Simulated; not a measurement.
**InH− (doublet): B2PLYP, RPA-PBE over a scan of the distance In1–H2, def2-SVPD**

Aim: run InH− (doublet) with these functionals over a scan of the distance In1–H2, and hold them against the top wave-function level at the same points.

Method: def2-SVPD, all electrons in the functionals, frozen cores in the correlation of double hybrids and RPA; program: unnamed code, Gaussian basis.

To be run: B2PLYP, RPA-PBE, at 1.500 Å; 1.685 Å; 1.894 Å; 2.036 Å; 2.356 Å; 2.666 Å; 3.085 Å; 3.587 Å; 4.120 Å; 5.112 Å; 6.287 Å.

18 further runs of the same task are left out: 1 for a known fault of the program, 12 that didn't finish, 5 set aside as unsound or not needed.

### 1 The geometry

The geometry derives from a PBE0/def2-TZVPD stationary point (not a proven minimum). One bond is set to the value named and the two fragments are kept rigid. No spin-orbit coupling is included. Elements past krypton take def2 core potentials.

2 atoms, charge -1, spin multiplicity 2.

Atoms are counted from 1 here; the program's logs count them from 0.

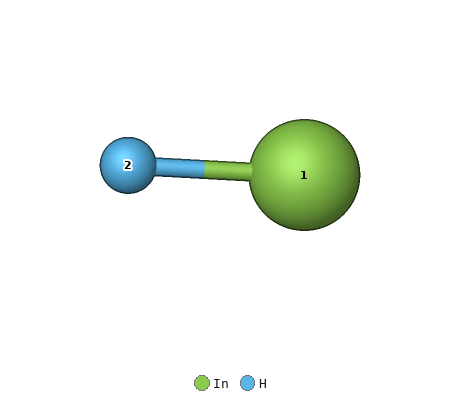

The structure; indium green, hydrogen blue; atoms are numbered from 1 in the order of the file.

Coordinates:

```xyz
2
HIn
In    0.00000    0.00000    0.00000
H     0.00000    0.00000    1.89380
```

No dispersion term is added.

The geometry shown and the zero of energy belong to the point 1.894 Å. The yardstick, FCI, and other wave-function levels (R restricted, U unrestricted, valence and pair active spaces) come from earlier runs.

### 2 B2PLYP, 1.500 Å

The input, in.yaml:

```yaml
crystal:
  periodic: [false, false, false]
  atoms:
    - {symbol: In, position_ang: [0.000000, 0.000000, 0.000000]}
    - {symbol: H, position_ang: [0.000000, 0.000000, 1.500000]}
basis:
  gaussian: {orbitals: def2-SVPD}
total_charge: -1
magnetization: {spin_polarized: true, initial_magnetization: 1}
hamiltonian: {xc: {name: B2PLYP}}
correlation: {electrons: outside_noble_gas}
```

On the command line:

```
$ dft run in.yaml --threads 1 --pin off --events-out ev --progress --plain --max-ram 2393MiB
```

The program printed:

```text
Functional definition: B2PLYP
  name "B2PLYP"
  cite "Grimme, J. Chem. Phys. 124, 034108 (2006) doi:10.1063/1.2148954"
  cite "Becke, Phys. Rev. A 38, 3098 (1988) doi:10.1103/PhysRevA.38.3098"
  cite "Lee, Yang & Parr, Phys. Rev. B 37, 785 (1988) doi:10.1103/PhysRevB.37.785"
  parameter a = 0.53
  parameter c = 0.27
  exchange = (1 - a)*b88_x + a*exact_x
  correlation = (1 - c)*lyp_c + c*(mp2_os + mp2_ss)
505 factors; integrals over basis functions are off by at most 3.1e-4 eV
mean field evaluation 1: about -5179.7436 eV, gradient 8.3e0 eV
mean field evaluation 2: about -5179.7498 eV, gradient 8.3e0 eV
mean field evaluation 4: about -5180.1897 eV, gradient 4.5e-1 eV
mean field evaluation 8: about -5180.1954 eV, gradient 6.2e-2 eV
mean field evaluation 16: about -5180.1955 eV, gradient 2.3e-4 eV
mean field evaluation 32: about -5180.1743 eV, gradient 4.0e-1 eV
mean field -5180.19553115 eV, -190.3686745069 hartree, gradient 6.6e-6 eV, S^2 0.757633; 4 other end points of the search recorded, 0 dependent functions left out
9 core orbitals not correlated: weight in the atoms' cores, before any rotation towards them, 0.985 or more for the frozen orbitals, at most 0.012 for the correlated occupied ones
reference -5180.19563913 eV, -190.3686784753 hartree; 3, 2 occupied and 28, 29 virtual orbitals, 505 factors
second order -1.87314602 eV of doubles, -0.00000000 eV of singles
Total energy: -5180.70138855 eV, -190.3872644238 hartree
```

Run time: 2 s. Hardware: 1 thread of Arm Neoverse V2, shared host.

From the report: ⟨S²⟩ of the determinant 0.758 (pure doublet: 0.75).

### 3 B2PLYP, 1.685 Å

Edit in.yaml of step 2 so:

```diff
@@ -4,3 +4,3 @@
     - {symbol: In, position_ang: [0.000000, 0.000000, 0.000000]}
-    - {symbol: H, position_ang: [0.000000, 0.000000, 1.500000]}
+    - {symbol: H, position_ang: [0.000000, 0.000000, 1.685000]}
 basis:
```

Same command.

The program printed (excerpt; [...] marks lines left out):

```text
Functional definition: B2PLYP
  name "B2PLYP"
  cite "Grimme, J. Chem. Phys. 124, 034108 (2006) doi:10.1063/1.2148954"
  cite "Becke, Phys. Rev. A 38, 3098 (1988) doi:10.1103/PhysRevA.38.3098"
  cite "Lee, Yang & Parr, Phys. Rev. B 37, 785 (1988) doi:10.1103/PhysRevB.37.785"
[...]
505 factors; integrals over basis functions are off by at most 3.1e-4 eV
[...]
mean field -5180.88480994 eV, -190.3940050353 hartree, gradient 8.2e-6 eV, S^2 0.757259; 4 other end points of the search recorded, 0 dependent functions left out
9 core orbitals not correlated: weight in the atoms' cores, before any rotation towards them, 0.996 or more for the frozen orbitals, at most 0.005 for the correlated occupied ones
reference -5180.88491824 eV, -190.3940090154 hartree; 3, 2 occupied and 28, 29 virtual orbitals, 505 factors
second order -1.90230030 eV of doubles, -0.00000000 eV of singles
Total energy: -5181.39853932 eV, -190.4128842420 hartree
```

It took 1.8 s on 1 thread of Arm Neoverse V2, shared host.

From the report: ⟨S²⟩ of the determinant 0.757 (pure doublet: 0.75).

### 4 B2PLYP, 1.894 Å

Edit in.yaml of step 3 so:

```diff
@@ -4,3 +4,3 @@
     - {symbol: In, position_ang: [0.000000, 0.000000, 0.000000]}
-    - {symbol: H, position_ang: [0.000000, 0.000000, 1.685000]}
+    - {symbol: H, position_ang: [0.000000, 0.000000, 1.893800]}
 basis:
```

The command is unchanged.

The program printed (excerpt; [...] marks lines left out):

```text
Functional definition: B2PLYP
  name "B2PLYP"
  cite "Grimme, J. Chem. Phys. 124, 034108 (2006) doi:10.1063/1.2148954"
  cite "Becke, Phys. Rev. A 38, 3098 (1988) doi:10.1103/PhysRevA.38.3098"
  cite "Lee, Yang & Parr, Phys. Rev. B 37, 785 (1988) doi:10.1103/PhysRevB.37.785"
[...]
505 factors; integrals over basis functions are off by at most 2.4e-4 eV
[...]
mean field -5181.08081883 eV, -190.4012082293 hartree, gradient 4.6e-6 eV, S^2 0.756826; 4 other end points of the search recorded, 0 dependent functions left out
9 core orbitals not correlated: weight in the atoms' cores, before any rotation towards them, 0.998 or more for the frozen orbitals, at most 0.002 for the correlated occupied ones
reference -5181.08092543 eV, -190.4012121467 hartree; 3, 2 occupied and 28, 29 virtual orbitals, 505 factors
second order -1.93751001 eV of doubles, -0.00000000 eV of singles
Total energy: -5181.60405313 eV, -190.4204367351 hartree
```

Wall time 1.6 s (1 thread of Arm Neoverse V2, shared host).

From the report: ⟨S²⟩ of the determinant 0.757 (pure doublet: 0.75).

### 5 B2PLYP, 2.036 Å

Edit in.yaml of step 4 so:

```diff
@@ -4,3 +4,3 @@
     - {symbol: In, position_ang: [0.000000, 0.000000, 0.000000]}
-    - {symbol: H, position_ang: [0.000000, 0.000000, 1.893800]}
+    - {symbol: H, position_ang: [0.000000, 0.000000, 2.036000]}
 basis:
```

Same command.

The program printed (excerpt; [...] marks lines left out):

```text
Functional definition: B2PLYP
  name "B2PLYP"
  cite "Grimme, J. Chem. Phys. 124, 034108 (2006) doi:10.1063/1.2148954"
  cite "Becke, Phys. Rev. A 38, 3098 (1988) doi:10.1103/PhysRevA.38.3098"
  cite "Lee, Yang & Parr, Phys. Rev. B 37, 785 (1988) doi:10.1103/PhysRevB.37.785"
[...]
505 factors; integrals over basis functions are off by at most 3.0e-4 eV
[...]
mean field -5181.04295682 eV, -190.3998168261 hartree, gradient 6.4e-6 eV, S^2 0.756600; 4 other end points of the search recorded, 0 dependent functions left out
9 core orbitals not correlated: weight in the atoms' cores, before any rotation towards them, 0.999 or more for the frozen orbitals, at most 0.001 for the correlated occupied ones
reference -5181.04306405 eV, -190.3998207667 hartree; 3, 2 occupied and 28, 29 virtual orbitals, 505 factors
second order -1.95965066 eV of doubles, -0.00000000 eV of singles
Total energy: -5181.57216973 eV, -190.4192650417 hartree
```

It took 1.5 s on 1 thread of Arm Neoverse V2, shared host.

From the report: ⟨S²⟩ of the determinant 0.757 (pure doublet: 0.75).

From 1.894 Å: +3.1 kJ/mol.

### 6 B2PLYP, 2.356 Å

Edit in.yaml of step 5 so:

```diff
@@ -4,3 +4,3 @@
     - {symbol: In, position_ang: [0.000000, 0.000000, 0.000000]}
-    - {symbol: H, position_ang: [0.000000, 0.000000, 2.036000]}
+    - {symbol: H, position_ang: [0.000000, 0.000000, 2.356000]}
 basis:
```

Same command.

The program printed (excerpt; [...] marks lines left out):

```text
Functional definition: B2PLYP
  name "B2PLYP"
  cite "Grimme, J. Chem. Phys. 124, 034108 (2006) doi:10.1063/1.2148954"
  cite "Becke, Phys. Rev. A 38, 3098 (1988) doi:10.1103/PhysRevA.38.3098"
  cite "Lee, Yang & Parr, Phys. Rev. B 37, 785 (1988) doi:10.1103/PhysRevB.37.785"
[...]
505 factors; integrals over basis functions are off by at most 3.5e-4 eV
[...]
mean field -5180.76171025 eV, -190.3894812051 hartree, gradient 2.1e-6 eV, S^2 0.756644; 4 other end points of the search recorded, 0 dependent functions left out
9 core orbitals not correlated: weight in the atoms' cores, before any rotation towards them, 1.000 or more for the frozen orbitals, at most 0.000 for the correlated occupied ones
reference -5180.76182169 eV, -190.3894853007 hartree; 3, 2 occupied and 28, 29 virtual orbitals, 505 factors
second order -1.99512006 eV of doubles, -0.00000000 eV of singles
Total energy: -5181.30050411 eV, -190.4092815144 hartree
```

Run time: 1.5 s. Hardware: 1 thread of Arm Neoverse V2, shared host.

From the report: ⟨S²⟩ of the determinant 0.757 (pure doublet: 0.75).

From 1.894 Å: +29.3 kJ/mol.

### 7 B2PLYP, 2.666 Å

Edit in.yaml of step 6 so:

```diff
@@ -4,3 +4,3 @@
     - {symbol: In, position_ang: [0.000000, 0.000000, 0.000000]}
-    - {symbol: H, position_ang: [0.000000, 0.000000, 2.356000]}
+    - {symbol: H, position_ang: [0.000000, 0.000000, 2.666000]}
 basis:
```

Launched as before.

The program printed (excerpt; [...] marks lines left out):

```text
Functional definition: B2PLYP
  name "B2PLYP"
  cite "Grimme, J. Chem. Phys. 124, 034108 (2006) doi:10.1063/1.2148954"
  cite "Becke, Phys. Rev. A 38, 3098 (1988) doi:10.1103/PhysRevA.38.3098"
  cite "Lee, Yang & Parr, Phys. Rev. B 37, 785 (1988) doi:10.1103/PhysRevB.37.785"
[...]
505 factors; integrals over basis functions are off by at most 2.4e-4 eV
[...]
mean field -5180.42532210 eV, -190.3771191689 hartree, gradient 2.8e-6 eV, S^2 0.758628; 4 other end points of the search recorded, 0 dependent functions left out
9 core orbitals not correlated: weight in the atoms' cores, before any rotation towards them, 1.000 or more for the frozen orbitals, at most 0.000 for the correlated occupied ones
reference -5180.42543703 eV, -190.3771233925 hartree; 3, 2 occupied and 28, 29 virtual orbitals, 505 factors
second order -2.01307672 eV of doubles, -0.00000000 eV of singles
Total energy: -5180.96896775 eV, -190.3970977779 hartree
```

It took 1.8 s on 1 thread of Arm Neoverse V2, shared host.

From the report: ⟨S²⟩ of the determinant 0.759 (pure doublet: 0.75).

From 1.894 Å: +61.3 kJ/mol.

### 8 B2PLYP, 3.085 Å

Edit in.yaml of step 7 so:

```diff
@@ -4,3 +4,3 @@
     - {symbol: In, position_ang: [0.000000, 0.000000, 0.000000]}
-    - {symbol: H, position_ang: [0.000000, 0.000000, 2.666000]}
+    - {symbol: H, position_ang: [0.000000, 0.000000, 3.085000]}
 basis:
```

Launched as before.

The program printed (excerpt; [...] marks lines left out):

```text
Functional definition: B2PLYP
  name "B2PLYP"
  cite "Grimme, J. Chem. Phys. 124, 034108 (2006) doi:10.1063/1.2148954"
  cite "Becke, Phys. Rev. A 38, 3098 (1988) doi:10.1103/PhysRevA.38.3098"
  cite "Lee, Yang & Parr, Phys. Rev. B 37, 785 (1988) doi:10.1103/PhysRevB.37.785"
[...]
505 factors; integrals over basis functions are off by at most 2.4e-4 eV
[...]
mean field -5180.01127753 eV, -190.3619033116 hartree, gradient 8.3e-6 eV, S^2 0.782946; 6 other end points of the search recorded, 0 dependent functions left out
9 core orbitals not correlated: weight in the atoms' cores, before any rotation towards them, 1.000 or more for the frozen orbitals, at most 0.000 for the correlated occupied ones
reference -5180.01139820 eV, -190.3619077461 hartree; 3, 2 occupied and 28, 29 virtual orbitals, 505 factors
second order -2.00389653 eV of doubles, -0.00000000 eV of singles
Total energy: -5180.55245027 eV, -190.3817910427 hartree
```

It took 2.4 s on 1 thread of Arm Neoverse V2, shared host.

From the report: ⟨S²⟩ of the determinant 0.783 (pure doublet: 0.75).

From 1.894 Å: +101.5 kJ/mol.

### 9 B2PLYP, 3.587 Å

Edit in.yaml of step 8 so:

```diff
@@ -4,3 +4,3 @@
     - {symbol: In, position_ang: [0.000000, 0.000000, 0.000000]}
-    - {symbol: H, position_ang: [0.000000, 0.000000, 3.085000]}
+    - {symbol: H, position_ang: [0.000000, 0.000000, 3.587000]}
 basis:
```

The command is unchanged.

The program printed (excerpt; [...] marks lines left out):

```text
Functional definition: B2PLYP
  name "B2PLYP"
  cite "Grimme, J. Chem. Phys. 124, 034108 (2006) doi:10.1063/1.2148954"
  cite "Becke, Phys. Rev. A 38, 3098 (1988) doi:10.1103/PhysRevA.38.3098"
  cite "Lee, Yang & Parr, Phys. Rev. B 37, 785 (1988) doi:10.1103/PhysRevB.37.785"
[...]
505 factors; integrals over basis functions are off by at most 2.4e-4 eV
[...]
mean field -5179.64097482 eV, -190.3482949377 hartree, gradient 2.1e-6 eV, S^2 0.972238; 8 other end points of the search recorded, 0 dependent functions left out
9 core orbitals not correlated: weight in the atoms' cores, before any rotation towards them, 1.000 or more for the frozen orbitals, at most 0.000 for the correlated occupied ones
reference -5179.64110422 eV, -190.3482996931 hartree; 3, 2 occupied and 28, 29 virtual orbitals, 505 factors
second order -1.83548910 eV of doubles, -0.00000000 eV of singles
Total energy: -5180.13668627 eV, -190.3665119978 hartree
```

Wall time 3 s (1 thread of Arm Neoverse V2, shared host).

From the report: ⟨S²⟩ of the determinant 0.972 (pure doublet: 0.75).

From 1.894 Å: +141.6 kJ/mol.

### 10 B2PLYP, 4.120 Å

Edit in.yaml of step 9 so:

```diff
@@ -4,3 +4,3 @@
     - {symbol: In, position_ang: [0.000000, 0.000000, 0.000000]}
-    - {symbol: H, position_ang: [0.000000, 0.000000, 3.587000]}
+    - {symbol: H, position_ang: [0.000000, 0.000000, 4.120000]}
 basis:
```

Same command.

The program printed (excerpt; [...] marks lines left out):

```text
Functional definition: B2PLYP
  name "B2PLYP"
  cite "Grimme, J. Chem. Phys. 124, 034108 (2006) doi:10.1063/1.2148954"
  cite "Becke, Phys. Rev. A 38, 3098 (1988) doi:10.1103/PhysRevA.38.3098"
  cite "Lee, Yang & Parr, Phys. Rev. B 37, 785 (1988) doi:10.1103/PhysRevB.37.785"
[...]
505 factors; integrals over basis functions are off by at most 2.4e-4 eV
[...]
mean field -5179.38574488 eV, -190.3389154107 hartree, gradient 3.9e-6 eV, S^2 1.153472; 14 other end points of the search recorded, 0 dependent functions left out
9 core orbitals not correlated: weight in the atoms' cores, before any rotation towards them, 1.000 or more for the frozen orbitals, at most 0.000 for the correlated occupied ones
reference -5179.38587779 eV, -190.3389202949 hartree; 3, 2 occupied and 28, 29 virtual orbitals, 505 factors
second order -1.69734396 eV of doubles, -0.00000000 eV of singles
Total energy: -5179.84416066 eV, -190.3557618798 hartree
```

Wall time 7 s (1 thread of Arm Neoverse V2, shared host).

From the report: ⟨S²⟩ of the determinant 1.153 (pure doublet: 0.75).

From 1.894 Å: +169.8 kJ/mol.

### 11 B2PLYP, 5.112 Å

Edit in.yaml of step 10 so:

```diff
@@ -4,3 +4,3 @@
     - {symbol: In, position_ang: [0.000000, 0.000000, 0.000000]}
-    - {symbol: H, position_ang: [0.000000, 0.000000, 4.120000]}
+    - {symbol: H, position_ang: [0.000000, 0.000000, 5.112000]}
 basis:
```

Same command.

The program printed (excerpt; [...] marks lines left out):

```text
Functional definition: B2PLYP
  name "B2PLYP"
  cite "Grimme, J. Chem. Phys. 124, 034108 (2006) doi:10.1063/1.2148954"
  cite "Becke, Phys. Rev. A 38, 3098 (1988) doi:10.1103/PhysRevA.38.3098"
  cite "Lee, Yang & Parr, Phys. Rev. B 37, 785 (1988) doi:10.1103/PhysRevB.37.785"
[...]
505 factors; integrals over basis functions are off by at most 3.2e-4 eV
[...]
mean field -5179.12009066 eV, -190.3291527979 hartree, gradient 1.1e-6 eV, S^2 1.326128; 13 other end points of the search recorded, 0 dependent functions left out
9 core orbitals not correlated: weight in the atoms' cores, before any rotation towards them, 1.000 or more for the frozen orbitals, at most 0.000 for the correlated occupied ones
reference -5179.12022183 eV, -190.3291576185 hartree; 3, 2 occupied and 28, 29 virtual orbitals, 505 factors
second order -1.59777308 eV of doubles, -0.00000000 eV of singles
Total energy: -5179.55162056 eV, -190.3450112295 hartree
```

It took 6.5 s on 1 thread of Arm Neoverse V2, shared host.

From the report: ⟨S²⟩ of the determinant 1.326 (pure doublet: 0.75). The determinant is far from a pure spin state, so its energy mixes those of several spin states (harmless only where they are near-degenerate, as at dissociation).

From 1.894 Å: +198.0 kJ/mol.

### 12 B2PLYP, 6.287 Å

Edit in.yaml of step 11 so:

```diff
@@ -4,3 +4,3 @@
     - {symbol: In, position_ang: [0.000000, 0.000000, 0.000000]}
-    - {symbol: H, position_ang: [0.000000, 0.000000, 5.112000]}
+    - {symbol: H, position_ang: [0.000000, 0.000000, 6.287000]}
 basis:
```

Launched as before.

The program printed (excerpt; [...] marks lines left out):

```text
Functional definition: B2PLYP
  name "B2PLYP"
  cite "Grimme, J. Chem. Phys. 124, 034108 (2006) doi:10.1063/1.2148954"
  cite "Becke, Phys. Rev. A 38, 3098 (1988) doi:10.1103/PhysRevA.38.3098"
  cite "Lee, Yang & Parr, Phys. Rev. B 37, 785 (1988) doi:10.1103/PhysRevB.37.785"
[...]
505 factors; integrals over basis functions are off by at most 2.8e-4 eV
[...]
mean field -5178.97952269 eV, -190.3239870203 hartree, gradient 2.1e-6 eV, S^2 1.400569; 13 other end points of the search recorded, 0 dependent functions left out
9 core orbitals not correlated: weight in the atoms' cores, before any rotation towards them, 1.000 or more for the frozen orbitals, at most 0.000 for the correlated occupied ones
reference -5178.97965881 eV, -190.3239920226 hartree; 3, 2 occupied and 28, 29 virtual orbitals, 505 factors
second order -1.57191292 eV of doubles, -0.00000000 eV of singles
Total energy: -5179.40407529 eV, -190.3395890409 hartree
```

Run time: 8 s. Hardware: 1 thread of Arm Neoverse V2, shared host.

From the report: ⟨S²⟩ of the determinant 1.401 (pure doublet: 0.75). The determinant is far from a pure spin state, so its energy mixes those of several spin states (harmless only where they are near-degenerate, as at dissociation).

From 1.894 Å: +212.3 kJ/mol.

### 13 RPA-PBE, 1.500 Å

The input, in.yaml:

```yaml
crystal:
  periodic: [false, false, false]
  atoms:
    - {symbol: In, position_ang: [0.000000, 0.000000, 0.000000]}
    - {symbol: H, position_ang: [0.000000, 0.000000, 1.500000]}
basis:
  gaussian: {orbitals: def2-SVPD}
total_charge: -1
magnetization: {spin_polarized: true, initial_magnetization: 1}
hamiltonian: {xc: {name: PBE}}
correlation: {method: rpa, electrons: outside_noble_gas}
```

The command is unchanged.

The program printed (excerpt; [...] marks lines left out):

```text
Functional definition: PBE
  name "PBE"
  cite "Perdew, Burke & Ernzerhof, Phys. Rev. Lett. 77, 3865 (1996) doi:10.1103/PhysRevLett.77.3865"
  parent pbe
[...]
505 factors; integrals over basis functions are off by at most 3.1e-4 eV
[...]
mean field -5188.57436572 eV, -190.6765909981 hartree, gradient 6.5e-6 eV, S^2 0.752990; 8 other end points of the search recorded, 0 dependent functions left out
9 core orbitals not correlated: weight in the atoms' cores, before any rotation towards them, 0.981 or more for the frozen orbitals, at most 0.015 for the correlated occupied ones
reference -5162.34028536 eV, -189.7125063272 hartree; 3, 2 occupied and 28, 29 virtual orbitals, 505 factors
Total energy: -5165.86439383 eV, -189.8420149246 hartree
```

Run time: 3 s. Hardware: 1 thread of Arm Neoverse V2, shared host.

From the report: ⟨S²⟩ of the determinant 0.753 (pure doublet: 0.75).

### 14 RPA-PBE, 1.685 Å

Edit in.yaml of step 13 so:

```diff
@@ -4,3 +4,3 @@
     - {symbol: In, position_ang: [0.000000, 0.000000, 0.000000]}
-    - {symbol: H, position_ang: [0.000000, 0.000000, 1.500000]}
+    - {symbol: H, position_ang: [0.000000, 0.000000, 1.685000]}
 basis:
```

The command is unchanged.

The program printed (excerpt; [...] marks lines left out):

```text
Functional definition: PBE
  name "PBE"
  cite "Perdew, Burke & Ernzerhof, Phys. Rev. Lett. 77, 3865 (1996) doi:10.1103/PhysRevLett.77.3865"
  parent pbe
[...]
505 factors; integrals over basis functions are off by at most 3.1e-4 eV
[...]
mean field -5189.26078747 eV, -190.7018165322 hartree, gradient 8.7e-6 eV, S^2 0.752845; 8 other end points of the search recorded, 0 dependent functions left out
9 core orbitals not correlated: weight in the atoms' cores, before any rotation towards them, 0.995 or more for the frozen orbitals, at most 0.006 for the correlated occupied ones
reference -5163.03752872 eV, -189.7381295480 hartree; 3, 2 occupied and 28, 29 virtual orbitals, 505 factors
Total energy: -5166.61371365 eV, -189.8695519202 hartree
```

Run time: 2.9 s. Hardware: 1 thread of Arm Neoverse V2, shared host.

From the report: ⟨S²⟩ of the determinant 0.753 (pure doublet: 0.75).

### 15 RPA-PBE, 1.894 Å

Edit in.yaml of step 14 so:

```diff
@@ -4,3 +4,3 @@
     - {symbol: In, position_ang: [0.000000, 0.000000, 0.000000]}
-    - {symbol: H, position_ang: [0.000000, 0.000000, 1.685000]}
+    - {symbol: H, position_ang: [0.000000, 0.000000, 1.893800]}
 basis:
```

Launched as before.

The program printed (excerpt; [...] marks lines left out):

```text
Functional definition: PBE
  name "PBE"
  cite "Perdew, Burke & Ernzerhof, Phys. Rev. Lett. 77, 3865 (1996) doi:10.1103/PhysRevLett.77.3865"
  parent pbe
[...]
505 factors; integrals over basis functions are off by at most 2.4e-4 eV
[...]
mean field -5189.47452225 eV, -190.7096711404 hartree, gradient 9.3e-7 eV, S^2 0.752806; 8 other end points of the search recorded, 0 dependent functions left out
9 core orbitals not correlated: weight in the atoms' cores, before any rotation towards them, 0.997 or more for the frozen orbitals, at most 0.002 for the correlated occupied ones
reference -5163.22293303 eV, -189.7449430308 hartree; 3, 2 occupied and 28, 29 virtual orbitals, 505 factors
Total energy: -5166.86510499 eV, -189.8787903815 hartree
```

Wall time 3 s (1 thread of Arm Neoverse V2, shared host).

From the report: ⟨S²⟩ of the determinant 0.753 (pure doublet: 0.75).

(Continued in part 2 of 2.)
